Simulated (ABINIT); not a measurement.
# WO3 (Pm-3m): G0W0 with ABINIT, start to end, part 2 of 3

How does a plane-wave GW calculation on WO3 (Pm-3m) run from the first input to the gap?

ABINIT 10.8.3; LDA and many-body steps on it, plane waves. Known limits of the many-body steps: not at the basis limit; no spin-orbit coupling; coarse k mesh.

So far. Step 2 (Ground state): The gap is indirect, with the least direct gap 1.06 eV higher.

## Step 3: Bands along the symmetry lines

Level of this step: DFT, LDA, plane waves, norm-conserving pseudopotentials (ABINIT).

Levels along a band path, at the cheap level, show where the edges lie and whether the meshes to come will hold them.

The input, run.abi:

```
acell 3*1.0 Angstrom
rprim 
  3.806204750000 0.000000000000 0.000000000000
  0.000000000000 3.806204750000 0.000000000000
  0.000000000000 0.000000000000 3.806204750000
ntypat 2
znucl 74 8
natom 4
typat 1 2 2 2
xred 
  0.000000000000 0.000000000000 0.000000000000
  0.000000000000 0.000000000000 0.500000000000
  0.000000000000 0.500000000000 0.000000000000
  0.500000000000 0.000000000000 0.000000000000
pp_dirpath "pseudos"
pseudos "W.upf, O.upf"
ecut 36
iscf -2
irdden 1
kptopt 0
nkpt 50
kpt 
  0.00000000 0.00000000 0.00000000
  0.00000000 0.06250000 0.00000000
  0.00000000 0.12500000 0.00000000
  0.00000000 0.18750000 0.00000000
  0.00000000 0.25000000 0.00000000
  0.00000000 0.31250000 0.00000000
  0.00000000 0.37500000 0.00000000
  0.00000000 0.43750000 0.00000000
  0.00000000 0.50000000 0.00000000
  0.06250000 0.50000000 0.00000000
  0.12500000 0.50000000 0.00000000
  0.18750000 0.50000000 0.00000000
  0.25000000 0.50000000 0.00000000
  0.31250000 0.50000000 0.00000000
  0.37500000 0.50000000 0.00000000
  0.43750000 0.50000000 0.00000000
  0.50000000 0.50000000 0.00000000
  0.43750000 0.43750000 0.00000000
  0.37500000 0.37500000 0.00000000
  0.31250000 0.31250000 0.00000000
  0.25000000 0.25000000 0.00000000
  0.18750000 0.18750000 0.00000000
  0.12500000 0.12500000 0.00000000
  0.06250000 0.06250000 0.00000000
  0.00000000 0.00000000 0.00000000
  0.06250000 0.06250000 0.06250000
  0.12500000 0.12500000 0.12500000
  0.18750000 0.18750000 0.18750000
  0.25000000 0.25000000 0.25000000
  0.31250000 0.31250000 0.31250000
  0.37500000 0.37500000 0.37500000
  0.43750000 0.43750000 0.43750000
  0.50000000 0.50000000 0.50000000
  0.43750000 0.50000000 0.43750000
  0.37500000 0.50000000 0.37500000
  0.31250000 0.50000000 0.31250000
  0.25000000 0.50000000 0.25000000
  0.18750000 0.50000000 0.18750000
  0.12500000 0.50000000 0.12500000
  0.06250000 0.50000000 0.06250000
  0.00000000 0.50000000 0.00000000
  0.50000000 0.50000000 0.50000000
  0.50000000 0.50000000 0.43750000
  0.50000000 0.50000000 0.37500000
  0.50000000 0.50000000 0.31250000
  0.50000000 0.50000000 0.25000000
  0.50000000 0.50000000 0.18750000
  0.50000000 0.50000000 0.12500000
  0.50000000 0.50000000 0.06250000
  0.50000000 0.50000000 0.00000000
istwfk *1
nband 27
nbdbuf 6
tolwfr 1e-07
nstep 50
prtwf 0
prtvol 0
indata_prefix "in"
outdata_prefix "out"
tmpdata_prefix "tmp"
```

The run is started by

```sh
$ OMP_NUM_THREADS=1 mpirun -n 4 abinit run.abi > log
```

Numbers of over 12 decimals in the logs are rounded to 6 here.

The log of the run:

```text
.Version 10.8.3 of ABINIT. v10.8.2 released Aug 2026.

 Symmetries : space group Pm -3 m (#221); Bravais cP (primitive cubic)
[... echo of the input left out ...]
== DATASET  1 ==================================================================
-   mpi_nproc: 4, omp_nthreads: 1 (-1 if OMP is not activated)

--- !DatasetInfo
iteration_state: {dtset: 1, }
dimensions: {natom: 4, nkpt: 50, mband: 27, nsppol: 1, nspinor: 1, nspden: 1, mpw: 3887, }
cutoff_energies: {ecut:  36.0, pawecutdg:  -1.0, }
electrons: {nelect:   3.20000000E+01, charge:   0.00000000E+00, occopt:   1.00000000E+00, tsmear:   1.00000000E-02, }

 Real(R)+Recip(G) space primitive vectors, cartesian coordinates (Bohr,Bohr^-1):
 R(1)=  7.1926846  0.0000000  0.0000000  G(1)=  0.1390301  0.0000000  0.0000000
 R(2)=  0.0000000  7.1926846  0.0000000  G(2)=  0.0000000  0.1390301  0.0000000
 R(3)=  0.0000000  0.0000000  7.1926846  G(3)=  0.0000000  0.0000000  0.1390301
 Unit cell volume ucvol=  3.7211146E+02 bohr^3
 Angles (23,13,12)=  9.00000000E+01  9.00000000E+01  9.00000000E+01 degrees

 getcut: wavevector=  0.0000  0.0000  0.0000  ngfft=  40  40  40
         ecut(hartree)=     36.000   => boxcut(ratio)=   2.05898

--- Pseudopotential description ------------------------------------------------
- W Generated using ONCVPSP code by D. R. Hamann
- 74.00000  14.00000  180309                  znucl, zion, pspdat
12 -1012 3 -1 1380                            pspcod,pspxc,lmax,lloc,mmax
     nproj     2     2     2     2
  pspatm : epsatm=   11.27607432
         --- l  ekb(1:nproj) -->
             0   13.067706    1.861453
             1    9.142164    1.419943
             2    4.508223    0.515609
[...]
pspatm: atomic psp has been read  and splines computed

- O Generated using ONCVPSP code by D. R. Hamann
-  8.00000   6.00000  201201                  znucl, zion, pspdat
12 -1012 2 -1 926                             pspcod,pspxc,lmax,lloc,mmax
     nproj     2     2     1     0
  pspatm : epsatm=    6.27558587
         --- l  ekb(1:nproj) -->
[...]
2   -1.033686
 pspatm: atomic psp has been read  and splines computed

--------------------------------------------------------------------------------

================================================================================
 prteigrs : about to open file out_EIG
 Non-SCF case, kpt    1 (  0.00000  0.00000  0.00000), residuals and eigenvalues=
  5.84E-08  1.32E-08  3.22E-08  7.58E-08  8.36E-08  5.26E-08  9.31E-08  2.90E-08
  4.37E-08  3.70E-08  1.84E-08  6.20E-08  5.41E-08  1.83E-08  2.05E-08  3.80E-08
  2.87E-08  8.51E-08  5.83E-08  3.61E-08  3.07E-08  1.71E-08  6.28E-08  3.47E-07
[...]
-2.6210E+00 -1.3049E+00 -1.3049E+00 -1.3049E+00 -5.3834E-01 -5.0744E-01
 -5.0744E-01  1.2308E-02  1.2308E-02  1.2308E-02  8.4199E-02  8.4199E-02
[...]
Non-SCF case, kpt    3 (  0.00000  0.12500  0.00000), residuals and eigenvalues=
[...]
Non-SCF case, kpt   49 (  0.50000  0.50000  0.06250), residuals and eigenvalues=
[...]
Non-SCF case, kpt   50 (  0.50000  0.50000  0.00000), residuals and eigenvalues=
[...]
4.4301E-02  5.6534E-02  5.6534E-02  1.2705E-01  2.7753E-01  2.7753E-01
  3.2727E-01  3.8839E-01  5.0678E-01  5.7263E-01  5.7263E-01  5.8559E-01
[...]
--- !ResultsGS
iteration_state: {dtset: 1, }
comment   : Summary of ground state results
lattice_vectors:
- [  7.1926846,   0.0000000,   0.0000000, ]
- [  0.0000000,   7.1926846,   0.0000000, ]
- [  0.0000000,   0.0000000,   7.1926846, ]
lattice_lengths: [   7.19268,    7.19268,    7.19268, ]
lattice_angles: [ 90.000,  90.000,  90.000, ] # degrees, (23, 13, 12)
lattice_volume:   3.7211146E+02
convergence: {deltae:  0.000E+00, res2:  0.000E+00, residm:  9.944E-08, diffor:  0.000E+00, }
etotal    :  -1.25525933E+02
entropy   :   0.00000000E+00
fermie    :   1.27486584E-01
cartesian_stress_tensor: null
pressure_GPa: null
xred      :
- [  0.0000E+00,   0.0000E+00,   0.0000E+00,  W]
- [  0.0000E+00,   0.0000E+00,   5.0000E-01,  O]
- [  0.0000E+00,   5.0000E-01,   0.0000E+00,  O]
- [  5.0000E-01,   0.0000E+00,   0.0000E+00,  O]
cartesian_forces: null
force_length_stats: {min: null, max: null, mean: null, }

 Integrated electronic density in atomic spheres:
 ------------------------------------------------
 Atom  Sphere_radius  Integrated_density
[...]
================================================================================

 ----iterations are completed or convergence reached----

 Mean square residual over all n,k,spin=   45.845E-09; max=  99.436E-09
 reduced coordinates (array xred) for    4 atoms
[...]
cartesian coordinates (angstrom) at end:
    1      0.000000     0.000000     0.000000
    2      0.000000     0.000000     1.903102
    3      0.000000     1.903102     0.000000
    4      1.903102     0.000000     0.000000
 length scales=  1.889726125908  1.889726125908  1.889726125908 bohr
              =  1.000000000000  1.000000000000  1.000000000000 angstroms
 prteigrs : about to open file out_EIG
 Eigenvalues (hartree) for nkpt=  50  k points:
 kpt#   1, nband= 27, wtk=  1.00000, kpt=  0.0000  0.0000  0.0000 (reduced coord)
[...]
kpt#   2, nband= 27, wtk=  1.00000, kpt=  0.0000  0.0625  0.0000 (reduced coord)
[...]
kpt#   3, nband= 27, wtk=  1.00000, kpt=  0.0000  0.1250  0.0000 (reduced coord)
[...]
kpt#  49, nband= 27, wtk=  1.00000, kpt=  0.5000  0.5000  0.0625 (reduced coord)
[...]
0.65427    0.68351    0.72816
 kpt#  50, nband= 27, wtk=  1.00000, kpt=  0.5000  0.5000  0.0000 (reduced coord)
[...]
-0.12532   -0.07623   -0.00235   -0.00235    0.04430    0.05653    0.05653    0.12705
   0.27753    0.27753    0.32727    0.38839    0.50678    0.57263    0.57263    0.58559
   0.65341    0.68715    0.72558

== END DATASET(S) ==============================================================
================================================================================

 -outvars: echo values of variables after computation  --------
            nband          27
             nkpt          50
          spgroup         221
 [... the other variables as echoed above ...]

 Calculation completed.
```

The job ended after 20 s (4 MPI ranks of Arm Neoverse V2, shared host; peak memory 0.33 GiB; 80 s of CPU time).

This step gave:

```yaml
gap: 0.5374 eV
k_of_the_valence_top: 0.5, 0.5, 0.5
k_of_the_conduction_bottom: 0, 0, 0
least_direct_gap: 1.602 eV
```

The gap is 0.537 eV, as in the run before at this level.

Electronic bands along the path, in eV, zero at the top of the highest filled band:

| point | band 13 | band 14 | band 15 | band 16 | band 17 | band 18 | band 19 | band 20 |
| --- | --- | --- | --- | --- | --- | --- | --- | --- |
| Γ | -1.18 | -1.06 | -1.06 | -1.06 | 0.54 | 0.54 | 0.54 | 5.64 |
| X | -2.49 | -1.48 | -1.08 | -1.08 | 0.59 | 4.06 | 4.06 | 5.66 |
| M | -2.26 | -1.93 | -1.93 | -0.01 | 4.08 | 4.08 | 5.44 | 7.10 |
| Γ | -1.18 | -1.06 | -1.06 | -1.06 | 0.54 | 0.54 | 0.54 | 5.64 |
| R | -5.44 | 0.00 | 0.00 | 0.00 | 5.46 | 5.46 | 5.46 | 8.74 |
| X | -2.49 | -1.48 | -1.08 | -1.08 | 0.59 | 4.06 | 4.06 | 5.66 |
| jump to R | -5.44 | 0.00 | 0.00 | 0.00 | 5.46 | 5.46 | 5.46 | 8.74 |
| M | -2.26 | -1.93 | -1.93 | -0.01 | 4.08 | 4.08 | 5.44 | 7.10 |

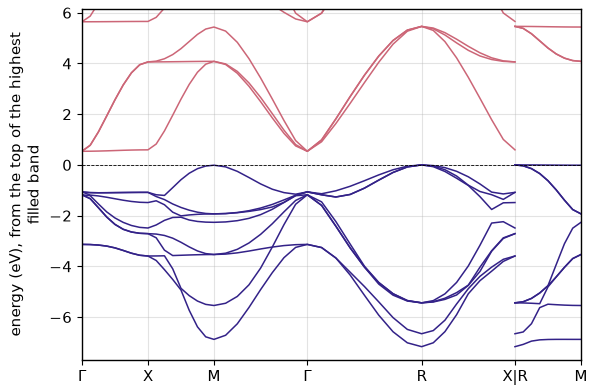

Electronic bands along the path; lines of filled and empty bands in two colours.

## Step 4: Empty states on the mesh, 4×4×4 mesh, 213 bands

The sums over transitions need many empty states on a uniform mesh; this step solves for them.

The input, run.abi:

```
acell 3*1.0 Angstrom
rprim 
  3.806204750000 0.000000000000 0.000000000000
  0.000000000000 3.806204750000 0.000000000000
  0.000000000000 0.000000000000 3.806204750000
ntypat 2
znucl 74 8
natom 4
typat 1 2 2 2
xred 
  0.000000000000 0.000000000000 0.000000000000
  0.000000000000 0.000000000000 0.500000000000
  0.000000000000 0.500000000000 0.000000000000
  0.500000000000 0.000000000000 0.000000000000
pp_dirpath "pseudos"
pseudos "W.upf, O.upf"
ecut 36
ngkpt 4 4 4
nshiftk 1
shiftk 0 0 0
kptopt 1
chksymbreak 0
irdden 1
istwfk *1
nband 213
prtvol 0
optdriver 6
gwr_task "HDIAGO"
paral_kgb 0
occopt 1
indata_prefix "in"
outdata_prefix "out"
tmpdata_prefix "tmp"
```

The log of the run:

```text
[banner, memory and clock lines left out]
.Version 10.8.3 of ABINIT. v10.8.2 released Aug 2026.

 Symmetries : space group Pm -3 m (#221); Bravais cP (primitive cubic)
[... echo of the input left out ...]
== DATASET  1 ==================================================================
-   mpi_nproc: 4, omp_nthreads: 1 (-1 if OMP is not activated)

--- !DatasetInfo
iteration_state: {dtset: 1, }
dimensions: {natom: 4, nkpt: 10, mband: 213, nsppol: 1, nspinor: 1, nspden: 1, mpw: 3887, }
cutoff_energies: {ecut:  36.0, pawecutdg:  -1.0, }
electrons: {nelect:   3.20000000E+01, charge:   0.00000000E+00, occopt:   1.00000000E+00, tsmear:   1.00000000E-02, }

.Using double precision arithmetic; gwpc =  8

- Reading GS density from: in_DEN

--- Pseudopotential description ------------------------------------------------
- W Generated using ONCVPSP code by D. R. Hamann
- 74.00000  14.00000  180309                  znucl, zion, pspdat
12 -1012 3 -1 1380                            pspcod,pspxc,lmax,lloc,mmax
     nproj     2     2     2     2
  pspatm : epsatm=   11.27607432
         --- l  ekb(1:nproj) -->
             0   13.067706    1.861453
             1    9.142164    1.419943
             2    4.508223    0.515609
             3   39.053655    1.175392
 pspatm: atomic psp has been read  and splines computed

- O Generated using ONCVPSP code by D. R. Hamann
-  8.00000   6.00000  201201                  znucl, zion, pspdat
12 -1012 2 -1 926                             pspcod,pspxc,lmax,lloc,mmax
     nproj     2     2     1     0
  pspatm : epsatm=    6.27558587
         --- l  ekb(1:nproj) -->
             0    6.026028    0.816167
             1   -4.798959   -1.172522
             2   -1.033686
 pspatm: atomic psp has been read  and splines computed

   9.63290622E+02                                ecore*ucvol(ha*bohr**3)

 Total charge density [el/Bohr^3]
)     Maximum=    9.3561E-01  at reduced coord.    0.5000    0.9500    0.9500
)     Minimum=    3.4363E-04  at reduced coord.    0.5000    0.5000    0.5000
   Integrated=    3.2000E+01

 === KS gaps after direct diagonalization ===
 Indirect band gap semiconductor
 Fundamental gap:     0.538 (eV)
   VBM:     3.469 (eV) at k: [ 5.0000E-01,  5.0000E-01,  5.0000E-01]
   CBM:     4.007 (eV) at k: [ 0.0000E+00,  0.0000E+00,  0.0000E+00]
 Direct gap:         1.602 (eV) at k: [ 0.0000E+00,  0.0000E+00,  0.0000E+00]

== END DATASET(S) ==============================================================

 -outvars: echo values of variables after computation  --------
           etotal      0.0000000000E+00
            nband         213
             nkpt          10
          spgroup         221
 [... the other variables as echoed above ...]

 Calculation completed.
```

It took 2 min on 4 MPI ranks; peak memory 3.4 GiB.

Numbers from this step:

```yaml
gap: 0.5376 eV
k_of_the_valence_top: 0.5, 0.5, 0.5
k_of_the_conduction_bottom: 0, 0, 0
least_direct_gap: 1.602 eV
k_points_computed: 10
lowest_point_of_the_top_converged_band_above_the_valence_top: 121.6483 eV
```

On this mesh the gap is 0.538 eV.

## Step 5: Screening, 4×4×4 mesh, 205 bands, screening to 179.6 eV

The RPA dielectric matrix is built and inverted for each q.

This step: RPA screening on LDA, plane waves, norm-conserving pseudopotentials.

Edit run.abi of step 4 so:

```diff
@@ -22,10 +22,11 @@
 chksymbreak 0
-irdden 1
 istwfk *1
-nband 213
-prtvol 0
-optdriver 6
-gwr_task "HDIAGO"
-paral_kgb 0
 occopt 1
+irdwfk 1
+optdriver 3
+nband 205
+ecuteps 6.6
+inclvkb 2
+awtr 1
+symchi 1
 indata_prefix "in"
```

The log of the run:

```text
.Version 10.8.3 of ABINIT. v10.8.2 released Aug 2026.

 Symmetries : space group Pm -3 m (#221); Bravais cP (primitive cubic)
[... echo of the input left out ...]
== DATASET  1 ==================================================================
-   mpi_nproc: 4, omp_nthreads: 1 (-1 if OMP is not activated)

--- !DatasetInfo
iteration_state: {dtset: 1, }
dimensions: {natom: 4, nkpt: 10, mband: 205, nsppol: 1, nspinor: 1, nspden: 1, mpw: 3887, }
cutoff_energies: {ecut:  36.0, pawecutdg:  -1.0, }
electrons: {nelect:   3.20000000E+01, charge:   0.00000000E+00, occopt:   1.00000000E+00, tsmear:   1.00000000E-02, }

 SCREENING: Calculation of the susceptibility and dielectric matrices

 Based on a program developped by R.W. Godby, V. Olevano, G. Onida, and L. Reining.
 Incorporated in ABINIT by V. Olevano, G.-M. Rignanese, and M. Torrent.
.Using double precision arithmetic ; gwpc =  8

[... cell and pseudopotentials left out ...]
--------------------------------------------------------------------------------

 ==== K-mesh for the wavefunctions ====
 Number of points in the irreducible wedge :    10
[... list of points left out ...]
 Together with 48 symmetry operations and time-reversal symmetry
 yields    64 points in the full Brillouin Zone.

 ==== Q-mesh for the screening function ====
 Number of points in the irreducible wedge :    10
[... list of points left out ...]
 Together with 48 symmetry operations and time-reversal symmetry
 yields    64 points in the full Brillouin Zone.

 setmesh: FFT mesh size selected  =    27x   27x   27
          total number of points  =        19683

 vcoul_init : cutoff-mode = AUXILIARY_FUNCTION
 q-points for optical limit:   1
     1)      0.000010    0.000020    0.000030

- screening: taking advantage of time-reversal symmetry
- Maximum band index for partially occupied states nbvw = 16
- Remaining bands to be divided among processors   nbcw = 189
- Number of bands treated by each node ~47

 Number of electrons calculated from density =   32.0000; Expected =   32.0000
 average of density, n =  0.085996
 r_s =    1.4054
 omega_plasma =   28.2875 [eV]

 calculating chi0 at frequencies [eV] :
  1    0.000000E+00    0.000000E+00
  2    0.000000E+00    2.828747E+01

--------------------------------------------------------------------------------
  q-point number  1        q = ( 0.000000, 0.000000, 0.000000) [r.l.u.]
--------------------------------------------------------------------------------
[... chi0 elements left out ...]
 For q-point:  0.000010 0.000020 0.000030
  dielectric constant =  16.5381
  dielectric constant without local fields =  17.2731

  Average fulfillment of the sum rule on Im[epsilon] for q-point    1 :     83.79  [%]
[... wings left out ...]
  q-point number  2        q = ( 0.250000, 0.000000, 0.000000) [r.l.u.]
--------------------------------------------------------------------------------
[... chi0 elements left out ...]
  Average fulfillment of the sum rule on Im[epsilon] for q-point    2 :     92.12  [%]

 [... 8 further q-points ...]
```

Elapsed: 1.9 min, on 4 MPI ranks; peak memory 1.4 GiB; 7.6 min of CPU time.

This step gave:

* ε∞ with local fields, on this mesh, along the program's q direction: 16.54
* the same without local fields: 17.27
* plasma frequency: 28.29 eV
* plane waves in the screening matrix: 305

Local fields lower ε∞ by 4 %. On a Γ-centred mesh this coarse the value itself is usually too large, while a short band sum pulls it down.

(Continued in part 3 of 3.)

[Paths, hosts, dates, memory and timing lines, banners, echoed tables and standing remarks are left out of the program output.]

[Logs are printed without paths, hosts, clocks, repeated set-up lines and the standing remarks that a program may print on its own settings, such as how far it seeks lower states.]

[Runs of the session that timed out or met a known fault of the program may be left out.]

[Hosts, paths, dates, database ids (printed as entryN), source tags and the programs' standing remarks are cut or masked in the printed files.]

[G0W0 gaps are taken among the corrected bands and points alone; a level outside them can change the order at an edge.]

[Where the unnamed code stands beside ABINIT at settings called matched, ABINIT's density can come from a denser mesh and the files from another edition; pairs whose starting gaps differed by over 0.03 eV were left out, so agreement reads better than it is.]
